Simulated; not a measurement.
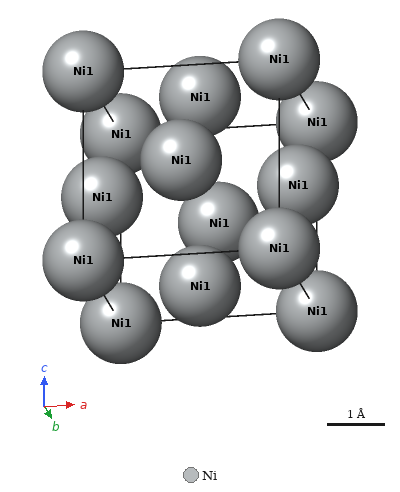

Fig. 1: The structure (spheres-only view of the cell 4 times as large as that of the calculation, set on its symmetry axes, seen at an oblique angle; atoms are numbered from 1 in the order of the input).

Run report: Ni, single-point calculation (part 1 of 2)

Ni (1 atom in the cell), computed with DFT HSE06, scalar-relativistic, plane waves, PAW, spin-polarised (unnamed code).

The structure derives from an entry of the Crystallography Open Database. Figures and captions count atoms from 1; the log counts them from 0 in places.

### Output
```
Warning: output.stress: scf.convergence.dr2_threshold = 1e-7 eV (the SCF's general default) is looser than the 1e-10 eV advised for a printed stress (1e-10 eV for each atom of the cell: 1). What an SCF threshold leaves in a stress goes as its square root, and in the free energy as the threshold itself, and one threshold admits the most on a small cell: of the crystals measured, under no hybrid functional and no lock of the moments, on runs that ended without the residual-converged pass, on stresses that held no estimate of that error, the worst erred by over 100 MPa in a component at 1e-7 eV an atom and by under 5 at 1e-10. Set scf.convergence.dr2_threshold to 1e-10 eV or tighter. The threshold is an SCF's pass mark: one that does not reach it within its budget of iterations ends unconverged, or closes short of it on a stop that the run arms, and scf.convergence.dr2_threshold's page says what that costs each kind of run
Warning: output.stress: scf.exx.energy_threshold = 1e-6 eV is looser than the 1e-8 eV advised for a stress under a hybrid functional (1e-8 eV for each atom of the cell: 1). Every SCF of the exchange loop can meet its threshold on dr2 while the loop round them stops early: no threshold on dr2 bounds what that leaves in the stress. Set scf.exx.energy_threshold to 1e-8 eV or tighter. The threshold is the loop's pass mark: a loop that does not reach it within its budget of cycles ends unconverged, and scf.exx.energy_threshold's page has the law
Engine: dft, aarch64-unknown-linux-gnu
Pseudopotentials: kind: paw
Pseudopotential: Ni, paw, valence charge 18, recommended cutoff 420 eV (normal), Ni.paw
Functional definition: HSE06
  parameter a = 0.25
  parameter omega = 0.11/bohr
  exchange = pbe_x - a*pbe_x_sr(omega) + a*exact_x_sr(omega)
  correlation = pbe_c
Crystal: 1 atoms, lattice volume = 10.891 Å³
Basis set: ecut = 420 eV, 181 PW (Γ), exchange–correlation on 36×36×36 points (8 copies of the dense FFT grid, shifted against one another)
Bands: 14, of which v1, the nominal top of the filled ones, is band 9 counted from 1 (8 counted from 0)
Symmetry: 48 space group operations
Space group: Fm-3m (ITA 225), of the structure as read, at distance tolerance 2.2e-5 Å
Magnetic group: BNS 225.116 (UNI 1618), of the structure as read, at distance tolerance 2.2e-5 Å
k-points: 47 of 1000
Non-local potential: Ni, projectors of the file, l = 0: 3, l = 1: 2, l = 2: 3, l = 3: 1
PAW form: soft (Blöchl's): semilocal exchange-correlation on the pseudo side does not see the compensation charge
PAW frozen core: Ni, regenerated for the run's functional, and the local potential with it (the file was generated under x = pbe(κ = 0.804, μ = 0.2195149727645171), c = pbe(β = 0.06672455060314922))
PAW one-centre angular grid: Ni, 590 points (default); XC on 96 Gauss nodes
Initial density: superposition of atomic densities (chi_scale 0.1, normalization cell)
Starting moments: Σ|m| = 0.8 μB on 1 of 1 site
Initial wavefunctions: pseudopotential atomic-orbital guess
Functional: x = pbe(κ = 0.804, μ = 0.2195149727645171), c = pbe(β = 0.06672455060314922), warm-up for x = pbe(κ = 0.804, μ = 0.2195149727645171) + 0.25 (exact − pbe) at short range (hse, ω = 0.20786987370883472 Å⁻¹), c = pbe(β = 0.06672455060314922); HSE06 as pw.x's `hse` composes it (authors' and Libxc's form: `xc: wpbeh`)
iter 1 solved again at ethr=1.89e-4 eV; its pass at ethr=1.00e-1 eV (dr2=3.40e-2 eV) is discarded
SCF iter   1: F=—  HF=-5839.703070 eV  |F-HF|=—  |Δ(HF+E_count)|=         —  Δρ=2.39e-2 (↑2.39e-2 ↓1.61e-2)  dr2=3.77e-2  dr2_m=1.60e-2  M=0.722 μB ∫|m|=0.744 μB  β_m=0.30  ethr=1.89e-4  ⟨swp⟩=4.1  Hψ=7939  notcnv=0
preconditioner: auto → none  [metal: Δε(μ)=0.016 eV  Ē_g=16.781 eV  σ=0.050 eV  W_gap=0.18  n_scr=0 (ndim 8)  ℏωp=35.6 eV  f_vac=0.000  D(μ)=2.07/eV (n_scr^D=26)]
iter 2 solved again at ethr=1.55e-5 eV; its pass at ethr=1.89e-4 eV (dr2=2.79e-3 eV) is discarded
SCF iter   2: F=—  HF=-5839.711100 eV  |F-HF|=—  |Δ(HF+E_count)|=   8.03e-3  Δρ=1.54e-2 (↑1.17e-2 ↓1.54e-2)  dr2=2.80e-3  dr2_m=1.34e-2  M=0.733 μB ∫|m|=0.765 μB  β_m=1.00  ethr=1.55e-5  ⟨swp⟩=2.0  Hψ=4984  notcnv=0
SCF iter   3: F=—  HF=-5839.714157 eV  |F-HF|=—  |Δ(HF+E_count)|=   3.06e-3  Δρ=8.83e-3 (↑8.83e-3 ↓6.22e-3)  dr2=5.62e-3  dr2_m=9.07e-4  M=0.724 μB ∫|m|=0.786 μB  β_m=1.00  ethr=1.55e-5  ⟨swp⟩=3.1  Hψ=3318  notcnv=0  defer=2
SCF iter   4: F=—  HF=-5839.718636 eV  |F-HF|=—  |Δ(HF+E_count)|=   4.48e-3  Δρ=2.05e-3 (↑2.05e-3 ↓1.07e-3)  dr2=9.03e-5  dr2_m=2.26e-4  M=0.726 μB ∫|m|=0.797 μB  β_m=1.00  ethr=1.55e-5  ⟨swp⟩=3.0  Hψ=3155  notcnv=0
SCF iter   5: F=—  HF=-5839.721272 eV  |F-HF|=—  |Δ(HF+E_count)|=   2.64e-3  Δρ=1.51e-3 (↑1.51e-3 ↓7.65e-4)  dr2=7.96e-5  dr2_m=9.87e-5  M=0.729 μB ∫|m|=0.804 μB  β_m=1.00  ethr=5.02e-7  ⟨swp⟩=3.0  Hψ=2766  notcnv=0
SCF iter   6: F=—  HF=-5839.723054 eV  |F-HF|=—  |Δ(HF+E_count)|=   1.78e-3  Δρ=6.45e-4 (↑6.45e-4 ↓6.14e-4)  dr2=2.68e-6  dr2_m=3.69e-5  M=0.731 μB ∫|m|=0.808 μB  β_m=1.00  ethr=4.42e-7  ⟨swp⟩=3.0  Hψ=2316  notcnv=0
SCF iter   7: F=—  HF=-5839.724191 eV  |F-HF|=—  |Δ(HF+E_count)|=   1.14e-3  Δρ=5.55e-4 (↑3.60e-4 ↓5.55e-4)  dr2=3.19e-6  dr2_m=1.67e-5  M=0.732 μB ∫|m|=0.810 μB  β_m=0.30  ethr=1.49e-8  ⟨swp⟩=4.0  Hψ=3422  notcnv=0
Mixer restart at iter 7: flushing history
spin-set hold released at iteration 7 (site moments contracting): the magnetisation degrees of freedom join the quasi-Newton model from the next iteration; the mixer history was flushed
SCF iter   8: F=—  HF=-5839.724973 eV  |F-HF|=—  |Δ(HF+E_count)|=   7.82e-4  Δρ=6.38e-4 (↑4.93e-4 ↓6.38e-4)  dr2=2.59e-6  dr2_m=2.73e-5  M=0.733 μB ∫|m|=0.812 μB  β_m=0.65  ethr=1.49e-8  ⟨swp⟩=3.7  Hψ=3114  notcnv=0
SCF iter   9: F=—  HF=-5839.725835 eV  |F-HF|=—  |Δ(HF+E_count)|=   8.62e-4  Δρ=6.19e-4 (↑7.91e-5 ↓6.19e-4)  dr2=1.55e-5  dr2_m=1.19e-5  M=0.734 μB ∫|m|=0.817 μB  β_m=0.79  ethr=1.44e-8  ⟨swp⟩=4.1  Hψ=3846  notcnv=0
SCF iter  10: F=—  HF=-5839.725861 eV  |F-HF|=—  |Δ(HF+E_count)|=   2.60e-5  Δρ=7.65e-4 (↑7.65e-4 ↓5.50e-4)  dr2=1.00e-4  dr2_m=1.53e-6  M=0.734 μB ∫|m|=0.817 μB  β_m=0.58  ethr=1.44e-8  ⟨swp⟩=4.0  Hψ=3503  notcnv=0  recentre
SCF iter  11: F=—  HF=-5839.725840 eV  |F-HF|=—  |Δ(HF+E_count)|=   2.12e-5  Δρ=7.01e-5 (↑4.58e-5 ↓7.01e-5)  dr2=2.51e-8  dr2_m=3.32e-7  M=0.734 μB ∫|m|=0.817 μB  β_m=0.68  ethr=1.44e-8  ⟨swp⟩=4.0  Hψ=3481  notcnv=0
SCF iter  12: F=—  HF=-5839.725840 eV  |F-HF|=—  |Δ(HF+E_count)|=   1.76e-7  Δρ=7.52e-6 (↑7.52e-6 ↓7.37e-6)  dr2=7.38e-10  dr2_m=4.39e-9  M=0.734 μB ∫|m|=0.818 μB  β_m=0.84  ethr=1.40e-10  ⟨swp⟩=3.7  Hψ=3079  notcnv=0
SCF iter  13: F=-5839.725840 eV  HF=-5839.725840 eV  |F-HF|=7.28e-12  |Δ(HF+E_count)|=   6.74e-9  Δρ=1.58e-6 (↑5.91e-7 ↓1.58e-6)  dr2=5.39e-11  dr2_m=1.16e-10  M=0.734 μB ∫|m|=0.818 μB  ethr=4.10e-12  ⟨swp⟩=4.0  Hψ=3160  notcnv=0
SCF 1 converged in 13 iterations: F = -5839.725840 eV  dr2 = 5.39e-11
  greatest PAW one-centre occupation: 1.001 electrons in one spin orbital (limit 2), on the Ni atom at site 0 (counted from 0), in its partial waves of l = 1
Initial density: handed on by an earlier stage of this run
Starting moments: Σ|m| = 0.8 μB on 1 of 1 site; this step starts from the density that it was given
Initial wavefunctions: those handed on with the density
Functional: x = pbe(κ = 0.804, μ = 0.2195149727645171) + 0.25 (exact − pbe) at short range (hse, ω = 0.20786987370883472 Å⁻¹), c = pbe(β = 0.06672455060314922); HSE06 as pw.x's `hse` composes it (authors' and Libxc's form: `xc: wpbeh`)
Exchange kernel: α = 0.2500, screened, ω = 0.2079 Å⁻¹, Wigner–Seitz truncation, v(0) = 1046.7591 eV·Å³, q-mesh 10×10×10, nearest image of the exchange supercell L = 24.88 Å, pair-density grid 12×12×12, without the augmentation charges, whose exchange is taken in its separable form by FFT convolution over the k-point mesh (sized by the pseudopotential files, 15×15×15 at the most), smooth part of the exact exchange by density-matrix convolution
Frozen-core exchange: fock
iter 1 solved again at ethr=9.78e-4 eV; its pass at ethr=1.00e-1 eV (dr2=1.76e-1 eV) is discarded
SCF iter   1: F=—  HF=-5837.595593 eV  |F-HF|=—  |Δ(HF+E_count)|=         —  Δρ=3.92e-2 (↑3.92e-2 ↓1.71e-2)  dr2=2.07e-1  dr2_m=1.96e-2  M=0.726 μB ∫|m|=0.918 μB  β_m=0.30  ethr=9.78e-4  ⟨swp⟩=2.1  Hψ=5279  notcnv=0
preconditioner: auto → none  [metal: Δε(μ)=0.030 eV  Ē_g=19.207 eV  σ=0.050 eV  W_gap=0.33  n_scr=0 (ndim 8)  ℏωp=35.6 eV  f_vac=0.000  D(μ)=1.45/eV (n_scr^D=14)]
SCF iter   2: F=—  HF=-5837.605091 eV  |F-HF|=—  |Δ(HF+E_count)|=   9.50e-3  Δρ=1.74e-2 (↑1.20e-2 ↓1.74e-2)  dr2=1.36e-2  dr2_m=1.95e-2  M=0.734 μB ∫|m|=0.953 μB  β_m=0.34  ethr=9.78e-4  ⟨swp⟩=2.8  Hψ=2808  notcnv=0
SCF iter   3: F=—  HF=-5837.617319 eV  |F-HF|=—  |Δ(HF+E_count)|=   1.22e-2  Δρ=1.37e-2 (↑1.37e-2 ↓1.13e-2)  dr2=1.10e-2  dr2_m=1.32e-2  M=0.734 μB ∫|m|=0.971 μB  β_m=0.36  ethr=9.50e-6  ⟨swp⟩=3.6  Hψ=3533  notcnv=0
SCF iter   4: F=—  HF=-5837.634155 eV  |F-HF|=—  |Δ(HF+E_count)|=   1.68e-2  Δρ=9.33e-3 (↑6.47e-3 ↓9.33e-3)  dr2=2.87e-3  dr2_m=5.85e-3  M=0.736 μB ∫|m|=1.012 μB  β_m=0.68  ethr=9.50e-6  ⟨swp⟩=3.1  Hψ=2822  notcnv=0
SCF iter   5: F=—  HF=-5837.646709 eV  |F-HF|=—  |Δ(HF+E_count)|=   1.26e-2  Δρ=9.52e-3 (↑2.94e-3 ↓9.52e-3)  dr2=4.49e-3  dr2_m=3.66e-3  M=0.780 μB ∫|m|=1.093 μB  β_m=0.45  ethr=1.82e-6  ⟨swp⟩=4.1  Hψ=4063  notcnv=0
SCF iter   6: F=-5837.645244 eV  HF=-5837.648432 eV  |F-HF|=3.19e-3  |Δ(HF+E_count)|=   1.72e-3  Δρ=6.67e-3 (↑2.23e-3 ↓6.67e-3)  dr2=4.33e-3  dr2_m=9.18e-4  M=0.831 μB ∫|m|=1.174 μB  β_m=0.76  ethr=1.82e-6  ⟨swp⟩=4.0  Hψ=3880  notcnv=0
SCF iter   7: F=-5837.648103 eV  HF=-5837.648362 eV  |F-HF|=2.59e-4  |Δ(HF+E_count)|=   7.03e-5  Δρ=4.40e-3 (↑2.10e-3 ↓4.40e-3)  dr2=5.67e-4  dr2_m=1.03e-3  M=0.822 μB ∫|m|=1.147 μB  β_m=0.62  ethr=1.82e-6  ⟨swp⟩=3.5  Hψ=3015  notcnv=0
SCF iter   8: F=-5837.646765 eV  HF=-5837.647579 eV  |F-HF|=8.15e-4  |Δ(HF+E_count)|=   7.82e-4  Δρ=5.80e-3 (↑2.04e-3 ↓5.80e-3)  dr2=1.68e-3  dr2_m=1.46e-3  M=0.848 μB ∫|m|=1.190 μB  β_m=0.66  ethr=1.82e-6  ⟨swp⟩=3.6  Hψ=3498  notcnv=0
SCF iter   9: F=-5837.648225 eV  HF=-5837.648488 eV  |F-HF|=2.64e-4  |Δ(HF+E_count)|=   9.09e-4  Δρ=3.53e-3 (↑1.34e-3 ↓3.53e-3)  dr2=4.72e-4  dr2_m=5.70e-4  M=0.835 μB ∫|m|=1.174 μB  β_m=0.58  ethr=1.82e-6  ⟨swp⟩=2.7  Hψ=2488  notcnv=0
SCF iter  10: F=-5837.648646 eV  HF=-5837.648663 eV  |F-HF|=1.62e-5  |Δ(HF+E_count)|=   1.74e-4  Δρ=9.51e-4 (↑3.77e-4 ↓9.51e-4)  dr2=2.87e-5  dr2_m=4.24e-5  M=0.831 μB ∫|m|=1.165 μB  ethr=1.82e-6  ⟨swp⟩=2.5  Hψ=2420  notcnv=0
SCF 2 stopped early in 10 iterations: F = -5837.648646 eV  dr2 = 2.87e-5
  greatest PAW one-centre occupation: 1.002 electrons in one spin orbital (limit 2), on the Ni atom at site 0 (counted from 0), in its partial waves of l = 1
hybrid outer 1: dexx = +1.667e-1 eV, tail = 8.00e-4 eV
Exchange kernel: α = 0.2500, screened, ω = 0.2079 Å⁻¹, Wigner–Seitz truncation, v(0) = 1046.7591 eV·Å³, q-mesh 10×10×10, nearest image of the exchange supercell L = 24.88 Å, pair-density grid 12×12×12, without the augmentation charges, whose exchange is taken in its separable form by FFT convolution over the k-point mesh (sized by the pseudopotential files, 15×15×15 at the most), smooth part of the exact exchange by density-matrix convolution
Frozen-core exchange: fock
```

Timing: the HSE06 single point behind this took 83 s of wall time on 2 threads of Arm Neoverse N1, with a peak memory of 1.2 GiB. The command was `dft run input.yaml --threads 2 --pin off --max-ram 5120MiB --backend cpu --events-out ev --progress --plain --runs-dir out`. The host was shared, and the unnamed code was a development build.
